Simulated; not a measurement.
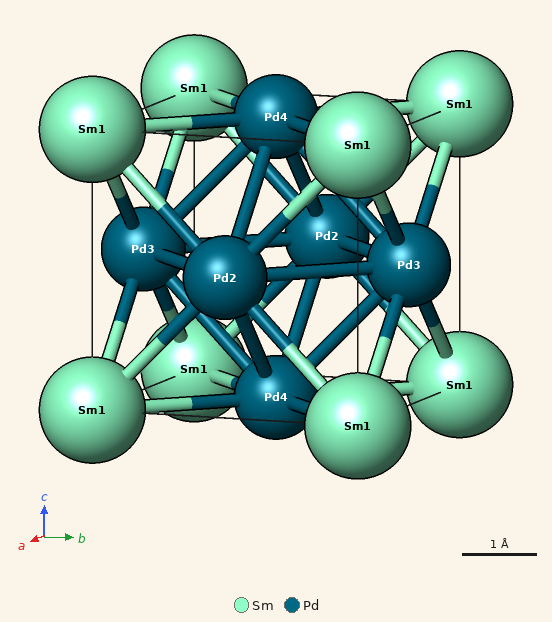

Figure 1. The input geometry (ball-and-stick view of the cell of the calculation, seen slightly off an axis; atoms are numbered from 1 in the order of the input). An atom can appear more than once, as a periodic image.

**Single-point calculation, with input and output: SmPd3**

System: SmPd3 (Pm-3m, 4 atoms in the cell).
Method: DFT, PBE, all-electron LAPW, scalar-relativistic, no spin polarisation.

The structure derives from an entry of the Crystallography Open Database. Its volume is 0.85 times that of the source entry. It belongs to a series of runs on one base structure; here: volume scaled by 0.85, no spin polarisation, LAPW. Figures and captions count atoms from 1; the log counts them from 0 in places.

The program's output
```
settings of this run that can trade accuracy for cost: output.eigenvalues: false. Do not mix this run's numbers with those of runs without the same settings; the input reference describes each key
LAPW: plane waves up to 8.592 Å⁻¹, error target 1.0e-3 eV per atom; small_component_spin mean_spin; Pd in spheres of 1.343 Å, 28 of its electrons in bands, Dirac shells []; Sm in spheres of 1.404 Å, 34 of its electrons in bands, Dirac shells [] (how accurate: hamiltonian.pseudopotentials.lapw.basis_error, Limitations)
Engine: dft, x86_64-unknown-linux-gnu
Pseudopotentials: kind: all_electron
Pseudopotential: Sm, LAPW, valence charge 34, lapw/all_electron/scalar/gaussian/Sm, Koelling and Harmon's equation, gaussian nucleus
Pseudopotential: Pd, LAPW, valence charge 28, lapw/all_electron/scalar/gaussian/Pd, Koelling and Harmon's equation, gaussian nucleus
Functional definition: PBE
  parameter kappa = 0.804
  parameter beta = 0.06672455060314922
  exchange = pbe_x(kappa = kappa, mu = beta*pi^2/3)
  correlation = pbe_c(beta = beta)
Crystal: 4 atoms, lattice volume = 58.626 Å³
Basis set: ecut = 281.2891713449041 eV, 619 PW (Γ), exchange–correlation at level 2
Bands: 71, of which v1, the nominal top of the filled ones, is band 59 counted from 1 (58 counted from 0)
Symmetry: 48 space group operations
Space group: Pm-3m (ITA 221), of the structure as read, at distance tolerance 3.9e-5 Å
k-points: 20 of 216
Non-local potential: Sm, projectors of the file, none
Non-local potential: Pd, projectors of the file, none
Initial density: superposition of atomic densities (chi_scale 0.1, normalization cell, long waves kept (reshape's long-wave potential 0.00 eV rms))
Initial wavefunctions: plane waves of lowest kinetic energy (no species holds an atomic orbital)
Functional: x = pbe(κ = 0.804, μ = 0.2195149727645171), c = pbe(β = 0.06672455060314922)
SCF iter   1: F=—  HF=-695676.838045 eV  |F-HF|=—  |Δ(HF+E_count)|=         —  Δρ=4.32e-1  dr2=2.67e2  ethr=1.00e-1  ⟨swp⟩=2.4  Hψ=5767  notcnv=0
preconditioner: auto → Kerker (q_TF=auto, 3.066 Å⁻¹)  [metal: Δε(μ)=0.025 eV  Ē_g=8.540 eV  σ=0.030 eV  W_gap=0.21  n_scr=26 (ndim 8)  ℏωp=32.2 eV  f_vac=0.000  D(μ)=6.47/eV (n_scr^D=80)]
SCF iter   2: F=—  HF=-696214.036992 eV  |F-HF|=—  |Δ(HF+E_count)|=    5.37e2  Δρ=4.40e-1  dr2=2.50e2  ethr=1.00e-1  ⟨swp⟩=3.0  Hψ=4052  notcnv=0
preconditioner: auto → Resta (q_TF=auto, 3.066 Å⁻¹)  ε∞=3.6  [insulator: Δε(μ)=0.083 eV  Ē_g=20.265 eV  σ=0.030 eV  W_gap=0.56  n_scr=26 (ndim 8)  ℏωp=32.9 eV  f_vac=0.004  D(μ)=3.23/eV (n_scr^D=26)  ε∞_Penn≈3.6]
SCF iter   3: F=—  HF=-695891.867497 eV  |F-HF|=—  |Δ(HF+E_count)|=    3.22e2  Δρ=3.13e-1  dr2=1.31e2  ethr=1.00e-1  ⟨swp⟩=2.3  Hψ=3837  notcnv=0
SCF iter   4: F=—  HF=-695668.925395 eV  |F-HF|=—  |Δ(HF+E_count)|=    2.23e2  Δρ=2.08e-1  dr2=5.66e1  ethr=1.00e-1  ⟨swp⟩=3.0  Hψ=3952  notcnv=0
SCF iter   5: F=—  HF=-695936.413134 eV  |F-HF|=—  |Δ(HF+E_count)|=    2.67e2  Δρ=5.46e-1  dr2=4.19e2  ethr=4.80e-2  ⟨swp⟩=2.0  Hψ=4002  notcnv=0  recentre
SCF iter   6: F=—  HF=-695726.463472 eV  |F-HF|=—  |Δ(HF+E_count)|=    2.10e2  Δρ=3.97e-1  dr2=2.23e2  ethr=4.80e-2  ⟨swp⟩=2.0  Hψ=3758  notcnv=0
SCF iter   7: F=—  HF=-695646.764664 eV  |F-HF|=—  |Δ(HF+E_count)|=    7.97e1  Δρ=1.19e-1  dr2=1.99e1  ethr=4.80e-2  ⟨swp⟩=2.1  Hψ=3748  notcnv=0
SCF iter   8: F=—  HF=-695646.353411 eV  |F-HF|=—  |Δ(HF+E_count)|=   4.11e-1  Δρ=8.31e-2  dr2=9.72e0  ethr=1.69e-2  ⟨swp⟩=2.0  Hψ=3737  notcnv=0
iter 9 solved again at ethr=8.01e-4 eV; its pass at ethr=8.24e-3 eV (dr2=9.45e-1 eV) is discarded
SCF iter   9: F=—  HF=-695645.626056 eV  |F-HF|=—  |Δ(HF+E_count)|=         —  Δρ=2.62e-2  dr2=9.45e-1  ethr=8.01e-4  ⟨swp⟩=2.0  Hψ=6906  notcnv=0
the basis was enlarged: its passes take 2.6 MiB over the memory plan, 2 of 2 planned eigensolver slots
SCF iter  10: F=—  HF=-695647.555073 eV  |F-HF|=—  |Δ(HF+E_count)|=    1.93e0  Δρ=7.27e-2  dr2=7.31e0  ethr=8.01e-4  ⟨swp⟩=2.0  Hψ=4168  notcnv=0  recentre
SCF iter  11: F=—  HF=-695647.254434 eV  |F-HF|=—  |Δ(HF+E_count)|=   3.01e-1  Δρ=6.45e-2  dr2=5.83e0  ethr=8.01e-4  ⟨swp⟩=2.0  Hψ=3862  notcnv=0
SCF iter  12: F=—  HF=-695646.768179 eV  |F-HF|=—  |Δ(HF+E_count)|=   4.86e-1  Δρ=5.26e-2  dr2=3.87e0  ethr=8.01e-4  ⟨swp⟩=2.0  Hψ=3932  notcnv=0
SCF iter  13: F=—  HF=-695645.730329 eV  |F-HF|=—  |Δ(HF+E_count)|=    1.04e0  Δρ=2.91e-2  dr2=1.20e0  ethr=8.01e-4  ⟨swp⟩=2.0  Hψ=4100  notcnv=0
SCF iter  14: F=—  HF=-695645.391973 eV  |F-HF|=—  |Δ(HF+E_count)|=   3.38e-1  Δρ=2.49e-3  dr2=2.68e-3  ethr=8.01e-4  ⟨swp⟩=2.0  Hψ=4099  notcnv=0
SCF iter  15: F=—  HF=-695645.481112 eV  |F-HF|=—  |Δ(HF+E_count)|=   8.91e-2  Δρ=3.06e-2  dr2=1.34e0  ethr=2.27e-6  ⟨swp⟩=3.0  Hψ=4977  notcnv=0
SCF iter  16: F=—  HF=-695645.372973 eV  |F-HF|=—  |Δ(HF+E_count)|=   1.08e-1  Δρ=1.30e-3  dr2=1.72e-3  ethr=2.27e-6  ⟨swp⟩=3.0  Hψ=4856  notcnv=0
SCF iter  17: F=—  HF=-695645.443488 eV  |F-HF|=—  |Δ(HF+E_count)|=   7.05e-2  Δρ=1.32e-2  dr2=2.47e-1  ethr=1.45e-6  ⟨swp⟩=3.0  Hψ=4478  notcnv=0  recentre
SCF iter  18: F=—  HF=-695645.376555 eV  |F-HF|=—  |Δ(HF+E_count)|=   6.69e-2  Δρ=6.16e-4  dr2=5.17e-4  ethr=1.45e-6  ⟨swp⟩=3.0  Hψ=4558  notcnv=0
SCF iter  19: F=—  HF=-695645.376700 eV  |F-HF|=—  |Δ(HF+E_count)|=   1.45e-4  Δρ=1.10e-3  dr2=1.71e-3  ethr=4.38e-7  ⟨swp⟩=2.0  Hψ=4324  notcnv=0  recentre
SCF iter  20: F=—  HF=-695645.376820 eV  |F-HF|=—  |Δ(HF+E_count)|=   1.20e-4  Δρ=1.23e-3  dr2=2.11e-3  ethr=4.38e-7  ⟨swp⟩=2.0  Hψ=4324  notcnv=0
SCF iter  21: F=—  HF=-695645.376345 eV  |F-HF|=—  |Δ(HF+E_count)|=   4.75e-4  Δρ=2.84e-4  dr2=1.13e-4  ethr=4.38e-7  ⟨swp⟩=2.0  Hψ=4212  notcnv=0
SCF iter  22: F=—  HF=-695645.376327 eV  |F-HF|=—  |Δ(HF+E_count)|=   1.76e-5  Δρ=1.27e-4  dr2=2.26e-5  ethr=9.60e-8  ⟨swp⟩=2.0  Hψ=4324  notcnv=0
SCF iter  23: F=—  HF=-695645.376323 eV  |F-HF|=—  |Δ(HF+E_count)|=   3.61e-6  Δρ=6.34e-5  dr2=5.63e-6  ethr=1.92e-8  ⟨swp⟩=2.0  Hψ=4324  notcnv=0
SCF iter  24: F=—  HF=-695645.376322 eV  |F-HF|=—  |Δ(HF+E_count)|=   1.28e-6  Δρ=1.31e-5  dr2=2.30e-7  ethr=4.77e-9  ⟨swp⟩=2.0  Hψ=4324  notcnv=0
SCF iter  25: F=-695645.376322 eV  HF=-695645.376322 eV  |F-HF|=2.77e-8  |Δ(HF+E_count)|=   6.97e-8  Δρ=2.16e-6  dr2=6.32e-9  ethr=1.95e-10  ⟨swp⟩=2.0  Hψ=4324  notcnv=0
SCF 1 converged in 25 iterations: F = -695645.376322 eV  dr2 = 6.32e-9
```

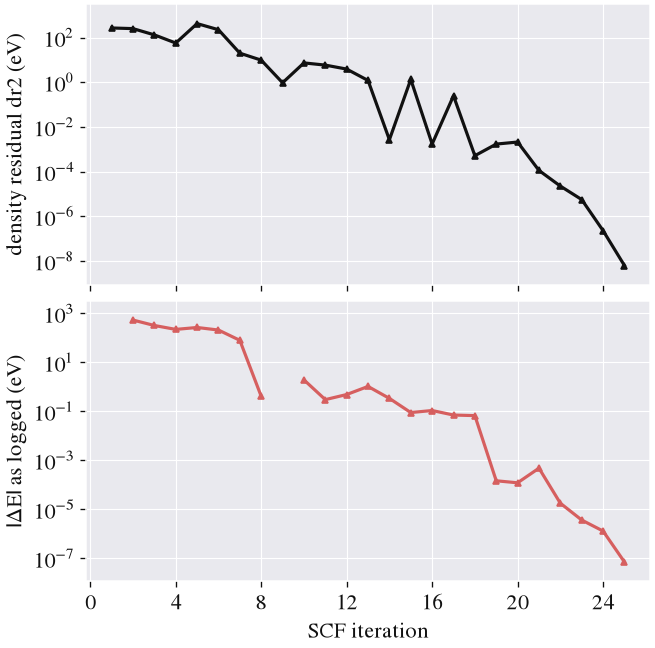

Figure 2. Convergence of the self-consistent field: density residual dr2 and size of the energy change against the SCF iteration. The residual falls unevenly and jumps up by a factor of two or more 5 times on the way down.

```
SCF converged after 25 iterations
Free energy (F): -695645.376322 eV
Harris-Foulkes:  -695645.376322 eV  (|F-HF|=2.77e-8)
Internal energy: -695645.293238 eV  (E = F + TS)
E sigma→0 (E₀):  -695645.334780 eV
Entropy (-TS):   -0.083084 eV (-20.771 meV/atom)
Fermi energy:    25.388935 eV
--- Per-component energies (eV) ---
  E_band       = -11879.384253
  E_kinetic    = 736712.246393
  E_xc         = -18202.477472
  E_electrostatic = -1414155.062159  (all electrons and nuclei)
  E_smearing   = -0.083084  (= −TS)
  E_closure    = 0.000000  (closes the sum)
  E_atoms      = -695628.920749  (free atoms, spherical and without spin; not in F)
  Σ components = -695645.376322   (vs F -695645.376322, Δ=0.00e0)
  Basis errors (estimates in eV, not in F): energy 2.7e-4 per atom: plane waves 2.0e-4 (1.0e-4 summed), levels above the bands 5.6e-106, relativity 5.4e-8, radial functions 7.7e-5, core shells 1.2e-7; eigenvalues (radial functions only) 5.5e-7; not estimated: angular momenta, meshes, grids; target (lapw.basis_error) 1.0e-3; muffin-tin radii Pd 1.343 Å, Sm 1.404 Å
--- Forces (eV/Å), atoms counted from 1 ---
  atom   1  Sm     0.00000000    -0.00000000     0.00000000
  atom   2  Pd    -0.00000000    -0.00000000    -0.00000000
  atom   3  Pd    -0.00000000     0.00000000    -0.00000000
  atom   4  Pd     0.00000000     0.00000000     0.00000000
  max |Σ_I F_I| component: 4.94e-30 eV/Å
--- Stress (GPa, compression-positive) ---
       36.510051      -0.000000       0.000000
       -0.000000      36.510051       0.000000
        0.000000       0.000000      36.510051
  P = ⅓ Tr σ = 36.5101 GPa (365.101 kbar)
settings of this run that can trade accuracy for cost: output.eigenvalues: false. Do not mix this run's numbers with those of runs without the same settings; the input reference describes each key
```

This output came from the following input.

The input
```yaml
crystal:
  lattice:
    - [3.8847470407, 0.0, 0.0]
    - [0.0, 3.8847470407, 0.0]
    - [0.0, 0.0, 3.8847470407]
  atoms:
    - { symbol: Sm, position: [0.0, 0.0, 0.0] }
    - { symbol: Pd, position: [0.0, 0.5, 0.5] }
    - { symbol: Pd, position: [0.5, 0.0, 0.5] }
    - { symbol: Pd, position: [0.5, 0.5, 0.0] }
kpoints:
  mp_grid: { grid: [6, 6, 6] }
scf:
  occupations: { method: fermi_dirac, width: 0.03 }
hamiltonian:
  xc: pbe
  pseudopotentials: { kind: all_electron, lapw: { basis_error: 0.001 } }
output:
  forces: true
  stress: true
  eigenvalues: false
```

Run as:
```bash
dft run input.yaml --threads 2 --pin off --max-ram 6144MiB --backend cpu --events-out ev --progress --plain --runs-dir out
```

Key numbers

- outcome: converged
- space group (tolerance 0.01 Å): Pm-3m (221)
- electrons in bands (core shells apart): 118
- free energy: −695645.3763 eV
- Fermi energy: 25.389 eV
- pressure: 36.51 GPa
- largest force (length of the vector): under 0.001 eV/Å
- hardware: 2 threads of Intel Xeon (Sapphire Rapids), 16 GiB of memory available, shared host
- wall time: 22 s (CPU time 42 s)
- peak memory: 0.56 GiB

Notes

The f shell of Sm is treated without spin polarisation, U or localised f states, so volume, moduli and energies can differ much from those of the real material. The cell is under a pressure of 37 GPa at this level, so it is not at its equilibrium volume.
